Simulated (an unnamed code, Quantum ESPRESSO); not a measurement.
# H (I4/mmm): third-order response

Which lines does H (I4/mmm) show in Raman and infrared spectra?

Program: Quantum ESPRESSO 8.0 development, patched. Level of theory: DFT LDA, scalar-relativistic, plane waves, PseudoDojo norm-conserving pseudopotentials. Results are calculated unless marked as measured.

**1. The structure**

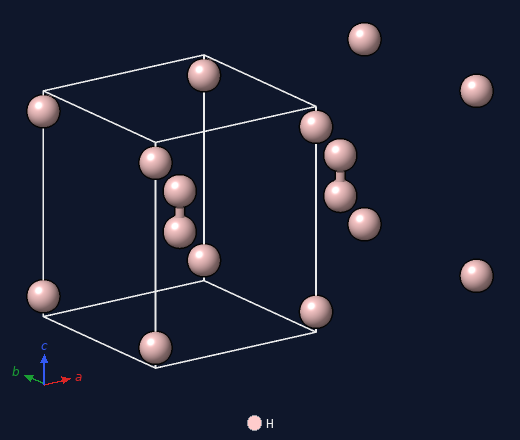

The starting structure, seen from a free direction (hydrogen pink). 2×1×1 cells are drawn. This picture shows the conventional cell, with its axes. Bonds to atoms that aren't drawn are left out. Some periodic images of atoms are drawn too.

**2. A probe with smearing**

Before anything dear is run, a loose run with smearing shows whether this is a metal and how far the cell is from rest.

The input, probe.in:

```
&CONTROL
  calculation = 'scf'
  prefix      = 'x'
  outdir      = './tmp'
  pseudo_dir  = './pseudo'
  tprnfor     = .true.
  tstress     = .true.
  verbosity   = 'high'
/
&SYSTEM
  ibrav       = 0
  nat         = 2
  ntyp        = 1
  ecutwfc     = 74.0
  occupations = 'smearing'
  smearing    = 'gaussian'
  degauss     = 0.01
/
&ELECTRONS
  conv_thr         = 1.0d-07
  mixing_beta      = 0.7
  electron_maxstep = 100
/
ATOMIC_SPECIES
 H       1.0080  H.upf
CELL_PARAMETERS angstrom
    -1.691534470    1.691534470    2.058473990
     1.691534470   -1.691534470    2.058473990
     1.691534470    1.691534470   -2.058473990
ATOMIC_POSITIONS crystal
 H      0.909862290   0.909862290   0.000000000
 H      0.090137710   0.090137710   0.000000000
K_POINTS automatic
 8 8 8 0 0 0
```

Launch:

```sh
> OMP_NUM_THREADS=1 mpirun -n 2 pw.x -nk 2 -in probe.in > probe.out
```

Log:

```text
[banners, grids, parts of the stress and lines that vanish by symmetry left out]
Program PWSCF v.8.0dev
     Message from routine setup:
     using ibrav=0 with symmetry is DISCOURAGED, use correct ibrav instead
[...]
kinetic-energy cutoff     =      74.0000  Ry
     charge density cutoff     =     296.0000  Ry
     scf convergence threshold =      1.0E-07
[...]
Exchange-correlation= SLA-PW-NOGX-NOGC
                           (   1   4   0   0   0   0   0)
[...]
16 Sym. Ops., with inversion, found
[...]
(     0          1          0      )
                  (     0          0          1      )
[...]
(  0.0000000  1.0000000  0.0000000 )
                  (  0.0000000  0.0000000  1.0000000 )
[...]
(     1          0          0      )
                  (    -1         -1         -1      )
[...]
(  0.0000000  0.0000000 -1.0000000 )
[...]
(    -1         -1         -1      )
                  (     0          1          0      )
[...]
( -1.0000000  0.0000000  0.0000000 )
                  (  0.0000000  0.0000000 -1.0000000 )
[...]
number of k points=    59  Gaussian smearing, width (Ry)=  0.0100
[...]
End of self-consistent calculation
[...]
the Fermi energy is    -4.5566 ev
!    total energy              =      -2.28029613 Ry
[...]
convergence has been achieved in   4 iterations
[...]
atom    1 type  1   force =     0.00000000    0.00000000   -0.03566162
     atom    2 type  1   force =     0.00000000    0.00000000    0.03566162
[...]
Total force =     0.050433     Total SCF correction =     0.000073
[...]
total   stress  (Ry/bohr**3)                   (kbar)     P=        8.33
[...]
XML data file, charge density, pseudopotentials, collected wavefunctions

   JOB DONE.
```

Elapsed: 3.4 s, on 2 MPI ranks of Intel Xeon Platinum 8559C (Emerald Rapids), shared host; 6.2 s of CPU time.

Numbers from this step:

```yaml
volume_per_atom: 11.78 Å³
pressure: 0.8333 GPa
gap_on_the_k_mesh: 8.312 eV
```

A gap of 8.3 eV opens on this mesh, so the crystal is taken as an insulator; the start stands at 0.83 GPa.

**3. Relaxing the cell and atoms**

The relaxation runs at a cutoff a fifth above that of the response, since stress converges more slowly with the basis than frequencies do. Forces and stress are brought to rest with tight thresholds.

The input, relax.in:

```
&CONTROL
  calculation   = 'vc-relax'
  prefix        = 'x'
  outdir        = './tmp'
  pseudo_dir    = './pseudo'
  tprnfor       = .true.
  tstress       = .true.
  forc_conv_thr = 2.0d-05
  etot_conv_thr = 1.0d-07
  nstep         = 40
/
&SYSTEM
  ibrav       = 0
  nat         = 2
  ntyp        = 1
  ecutwfc     = 89
  occupations = 'fixed'
  nbnd        = 3
/
&ELECTRONS
  conv_thr         = 1.0d-11
  mixing_beta      = 0.7
  electron_maxstep = 100
/
&IONS
/
&CELL
  press_conv_thr = 0.2
/
ATOMIC_SPECIES
 H       1.0080  H.upf
CELL_PARAMETERS angstrom
    -1.691534470    1.691534470    2.058473990
     1.691534470   -1.691534470    2.058473990
     1.691534470    1.691534470   -2.058473990
ATOMIC_POSITIONS crystal
 H      0.909862290   0.909862290   0.000000000
 H      0.090137710   0.090137710   0.000000000
K_POINTS automatic
 8 8 8 0 0 0
```

Launch:

```sh
> OMP_NUM_THREADS=1 mpirun -n 2 pw.x -nk 2 -in relax.in > relax.out
```

Log:

```text
[banners, grids, parts of the stress and lines that vanish by symmetry left out]
[banner, memory and clock lines left out]
Program PWSCF v.8.0dev

[...]
kinetic-energy cutoff     =      89.0000  Ry
     charge density cutoff     =     356.0000  Ry
     scf convergence threshold =      1.0E-11
[...]
energy convergence thresh.=      1.0E-07
     force convergence thresh. =      2.0E-05
     press convergence thresh. =      2.0E-01
     Exchange-correlation= SLA-PW-NOGX-NOGC
                           (   1   4   0   0   0   0   0)
[...]
16 Sym. Ops., with inversion, found
[...]
number of k points=    59
[...]
End of self-consistent calculation
[...]
highest occupied, lowest unoccupied level (ev):    -7.8360    0.4749
!    total energy              =      -2.28031619 Ry
[...]
convergence has been achieved in   6 iterations
[...]
atom    1 type  1   force =    -0.00000000    0.00000000   -0.03571229
     atom    2 type  1   force =     0.00000000    0.00000000    0.03571229
     Total force =     0.050505     Total SCF correction =     0.000000
[...]
total   stress  (Ry/bohr**3)                   (kbar)     P=        8.49
[...]
number of bfgs steps    =   0
[...]
CELL_PARAMETERS (angstrom)
[...]
ATOMIC_POSITIONS (crystal)
H                0.9052719645        0.9052719645        0.0000000000
H                0.0947280355        0.0947280355       -0.0000000000
[...]
New effective cutoffs (rho, wfc):  355.34   89.17
[...]
End of self-consistent calculation
[...]
highest occupied, lowest unoccupied level (ev):    -7.5588    0.3096
!    total energy              =      -2.28089199 Ry
[...]
convergence has been achieved in   5 iterations
[...]
atom    1 type  1   force =     0.00000000    0.00000000    0.01842721
     atom    2 type  1   force =    -0.00000000    0.00000000   -0.01842721
     Total force =     0.026060     Total SCF correction =     0.000001
[...]
total   stress  (Ry/bohr**3)                   (kbar)     P=      -15.72
[...]
number of bfgs steps    =   1
[...]
CELL_PARAMETERS (angstrom)
[...]
ATOMIC_POSITIONS (crystal)
H                0.9067753251        0.9067753251        0.0000000000
H                0.0932246749        0.0932246749       -0.0000000000
[...]
New effective cutoffs (rho, wfc):  356.07   89.33
[...]
End of self-consistent calculation
[...]
highest occupied, lowest unoccupied level (ev):    -7.6429    0.3718
!    total energy              =      -2.28121311 Ry
[...]
convergence has been achieved in   5 iterations
[...]
atom    1 type  1   force =     0.00000000    0.00000000    0.00103025
     atom    2 type  1   force =     0.00000000    0.00000000   -0.00103025
     Total force =     0.001457     Total SCF correction =     0.000000
[...]
total   stress  (Ry/bohr**3)                   (kbar)     P=       -7.67
[...]
number of bfgs steps    =   2
[...]
CELL_PARAMETERS (angstrom)
[...]
ATOMIC_POSITIONS (crystal)
[...]
New effective cutoffs (rho, wfc):  357.12   89.59
[...]
End of self-consistent calculation
[...]
highest occupied, lowest unoccupied level (ev):    -7.6425    0.3841
!    total energy              =      -2.28124667 Ry
[...]
total   stress  (Ry/bohr**3)                   (kbar)     P=       -0.57
[...]
number of bfgs steps    =  26
[...]
highest occupied, lowest unoccupied level (ev):    -6.1150    1.0681
!    total energy              =      -2.28353251 Ry
[...]
convergence has been achieved in   4 iterations
[...]
Total force =     0.000958     Total SCF correction =     0.000000
[...]
total   stress  (Ry/bohr**3)                   (kbar)     P=       -0.47
[...]
number of bfgs steps    =  27
[...]
highest occupied, lowest unoccupied level (ev):    -6.1124    1.0676
!    total energy              =      -2.28353286 Ry
[...]
convergence has been achieved in   4 iterations
[...]
atom    1 type  1   force =    -0.00000000   -0.00000000    0.00034230
     atom    2 type  1   force =     0.00000000    0.00000000   -0.00034230
     Total force =     0.000484     Total SCF correction =     0.000000
[...]
total   stress  (Ry/bohr**3)                   (kbar)     P=       -0.24
[...]
number of bfgs steps    =  28
[...]
New effective cutoffs (rho, wfc):  511.13  128.61
[...]
highest occupied, lowest unoccupied level (ev):    -6.1093    1.0675
!    total energy              =      -2.28353298 Ry
[...]
convergence has been achieved in   4 iterations
[...]
atom    1 type  1   force =     0.00000000    0.00000000   -0.00000015
     atom    2 type  1   force =    -0.00000000   -0.00000000    0.00000015
     Total force =     0.000000     Total SCF correction =     0.000000
[...]
total   stress  (Ry/bohr**3)                   (kbar)     P=       -0.00
[...]
number of bfgs steps    =  29
[...]
small trust_radius: resetting bfgs history
[...]
CELL_PARAMETERS (angstrom)
[...]
ATOMIC_POSITIONS (crystal)
[...]
New effective cutoffs (rho, wfc):  511.13  128.61
[...]
End of self-consistent calculation
[...]
highest occupied, lowest unoccupied level (ev):    -6.1093    1.0675
!    total energy              =      -2.28353298 Ry
[...]
convergence has been achieved in   1 iterations
[...]
atom    1 type  1   force =    -0.00000000   -0.00000000    0.00000012
     atom    2 type  1   force =     0.00000000    0.00000000   -0.00000012
     Total force =     0.000000     Total SCF correction =     0.000000
[...]
total   stress  (Ry/bohr**3)                   (kbar)     P=       -0.00
[...]
bfgs converged in  31 scf cycles and  30 bfgs steps
[...]
End of BFGS Geometry Optimization
     Final enthalpy           =      -2.2835329814 Ry
     File ./tmp/x.bfgs deleted, as requested
[...]
CELL_PARAMETERS (angstrom)
[...]
ATOMIC_POSITIONS (crystal)
H                0.9000819648        0.9000819648       -0.0000000000
H                0.0999180352        0.0999180352        0.0000000000
[...]
Final scf calculation at the relaxed structure.
[...]
kinetic-energy cutoff     =      89.0000  Ry
     charge density cutoff     =     356.0000  Ry
     scf convergence threshold =      1.0E-13
[...]
press convergence thresh. =      2.0E-01
     Exchange-correlation= SLA-PW-NOGX-NOGC
                           (   1   4   0   0   0   0   0)
[...]
16 Sym. Ops., with inversion, found
[...]
number of k points=    59
[...]
End of self-consistent calculation
[...]
highest occupied, lowest unoccupied level (ev):    -6.1091    1.0675
!    total energy              =      -2.28351357 Ry
[...]
convergence has been achieved in   8 iterations
[...]
atom    1 type  1   force =     0.00000000    0.00000000   -0.00001684
     atom    2 type  1   force =    -0.00000000   -0.00000000    0.00001684
     Total force =     0.000024     Total SCF correction =     0.000000
[...]
total   stress  (Ry/bohr**3)                   (kbar)     P=        0.08
[...]
XML data file, charge density, pseudopotentials, collected wavefunctions
```

It took 32 s on 2 MPI ranks; 64 s of CPU time.

Relaxation path (22 of 32):

```csv
step,energy less that of the first step (eV),largest force (eV/Å),volume (Å³)
1,0.0000,0.9182,23.56
2,-0.0078,0.4738,23.66
4,-0.0127,0.0373,23.44
5,-0.0133,0.0809,23.28
7,-0.0155,0.1651,22.73
8,-0.0174,0.2161,22.24
10,-0.0243,0.3597,20.49
11,-0.0296,0.4672,19.00
13,-0.0373,0.6066,15.67
14,-0.0401,0.4398,15.29
16,-0.0432,0.0102,15.25
17,-0.0432,0.0182,15.25
19,-0.0432,0.0282,15.24
20,-0.0433,0.0330,15.23
22,-0.0433,0.0432,15.22
23,-0.0434,0.0481,15.21
25,-0.0436,0.0510,15.20
26,-0.0437,0.0396,15.20
28,-0.0438,0.0174,15.24
29,-0.0438,0.0088,15.24
31,-0.0438,0.0000,15.24
32,-0.0435,0.0004,15.24
```

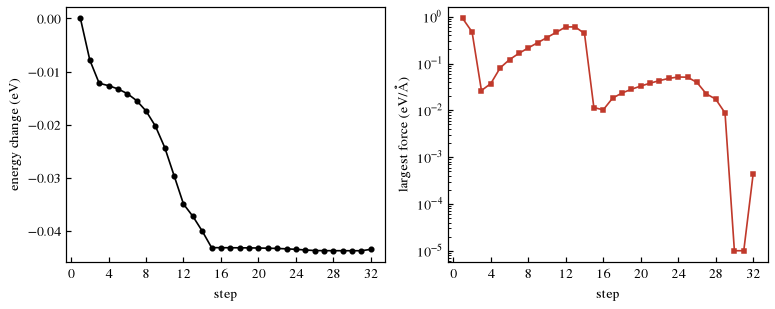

Energy and largest force along the relaxation.

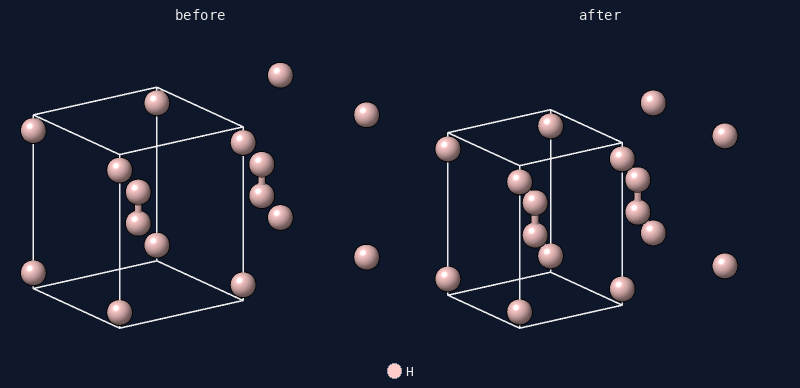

The structure before and after the relaxation, drawn at the same scale. Bonds to atoms that aren't drawn are left out.

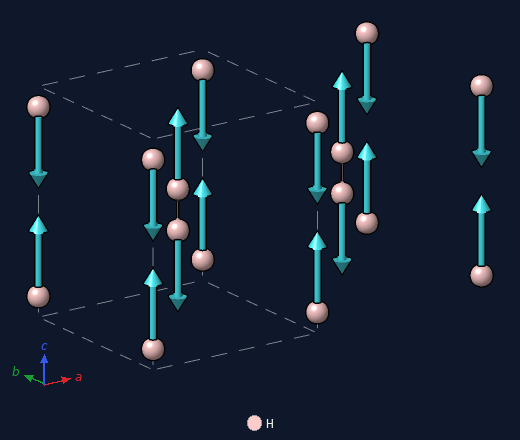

Displacements in the relaxation, exaggerated, measured against the changing cell; the longest in the cell stands for 0.04 Å. Bonds to atoms that aren't drawn are left out. 2×1×1 conventional cells are drawn. Some periodic images of atoms are drawn too.

```csv
cell as run,before,after,change
a (Å),3.156,2.769,-12.3 %
b (Å),3.156,2.769,-12.3 %
c (Å),3.156,2.769,-12.3 %
α (°),115.18,118.95,+3.3 %
β (°),115.18,118.95,+3.3 %
γ (°),98.58,91.82,-6.9 %
volume (Å³/atom),11.78,7.62,-35.3 %
```

The atoms that moved most (Å, as changes of fractional coordinates times the final cell):

```csv
atom,dx,dy,dz,length
H1,0.000,0.000,-0.038,0.038
H2,0.000,0.000,0.038,0.038
```

The relaxed structure:

```
CELL_PARAMETERS angstrom
-1.40639 1.40639 1.92673
1.40639 -1.40639 1.92673
1.40639 1.40639 -1.92673
ATOMIC_POSITIONS crystal
H 0.90008 0.90008 0.00000
H 0.09992 0.09992 0.00000
```

The last row of the table of steps is pw.x's closing run on a basis chosen anew for the final cell, so its energy can jump.

This step gave:

```
volume per atom   : 7.622 Å³
pressure          : 0.008667 GPa
gap on the k-mesh : 7.177 eV
```

The volume changes by -35.3 % from the cell with which this run began.

**4. Self-consistent run for the response**

Perturbation theory inherits every error of the wavefunctions, so the threshold is set near the limit of the arithmetic. With a gap, occupations are fixed, which also allows the response to an electric field.

The input, scf.in:

```
&CONTROL
  calculation = 'scf'
  prefix      = 'x'
  outdir      = './tmp'
  pseudo_dir  = './pseudo'
  tprnfor     = .true.
  tstress     = .true.
/
&SYSTEM
  ibrav       = 0
  nat         = 2
  ntyp        = 1
  ecutwfc     = 74.0
  occupations = 'fixed'
  nbnd        = 3
/
&ELECTRONS
  conv_thr         = 1.0d-12
  mixing_beta      = 0.7
  electron_maxstep = 100
/
ATOMIC_SPECIES
 H       1.0080  H.upf
CELL_PARAMETERS angstrom
    -1.406386117    1.406386117    1.926728586
     1.406386117   -1.406386117    1.926728586
     1.406386117    1.406386117   -1.926728586
ATOMIC_POSITIONS crystal
 H      0.900081965   0.900081965   0.000000000
 H      0.099918035   0.099918035   0.000000000
K_POINTS automatic
 8 8 8 0 0 0
```

Launch:

```sh
> OMP_NUM_THREADS=1 mpirun -n 2 pw.x -nk 2 -in scf.in > scf.out
```

Log:

```text
[banners, grids, parts of the stress and lines that vanish by symmetry left out]
[banner, memory and clock lines left out]
Program PWSCF v.8.0dev

[...]
kinetic-energy cutoff     =      74.0000  Ry
     charge density cutoff     =     296.0000  Ry
     scf convergence threshold =      1.0E-12
[...]
Exchange-correlation= SLA-PW-NOGX-NOGC
                           (   1   4   0   0   0   0   0)
[...]
16 Sym. Ops., with inversion, found
[...]
number of k points=    59
[...]
End of self-consistent calculation
[...]
highest occupied, lowest unoccupied level (ev):    -6.1090    1.0676
!    total energy              =      -2.28349386 Ry
[...]
convergence has been achieved in   7 iterations
[...]
atom    1 type  1   force =     0.00000000    0.00000000   -0.00002098
     atom    2 type  1   force =     0.00000000    0.00000000    0.00002098
     Total force =     0.000030     Total SCF correction =     0.000000
[...]
total   stress  (Ry/bohr**3)                   (kbar)     P=       -0.27
[...]
XML data file, charge density, pseudopotentials, collected wavefunctions
```

Run time: 2 s. Hardware: 2 MPI ranks.

This step gave:

```yaml
pressure: -0.02667 GPa
```

The cell stands at -0.027 GPa, close enough for phonons.

(Part 1 of 3 ends here.)

[Host names and launcher messages were left out of these logs when they were recorded.]

[Logs are printed without paths, hosts, clocks, repeated set-up lines and the standing remarks that a program may print on its own settings, such as how far it seeks lower states.]

[Hosts, paths, dates, database ids (printed as entryN), source tags and the programs' standing remarks are cut or masked in the printed files.]
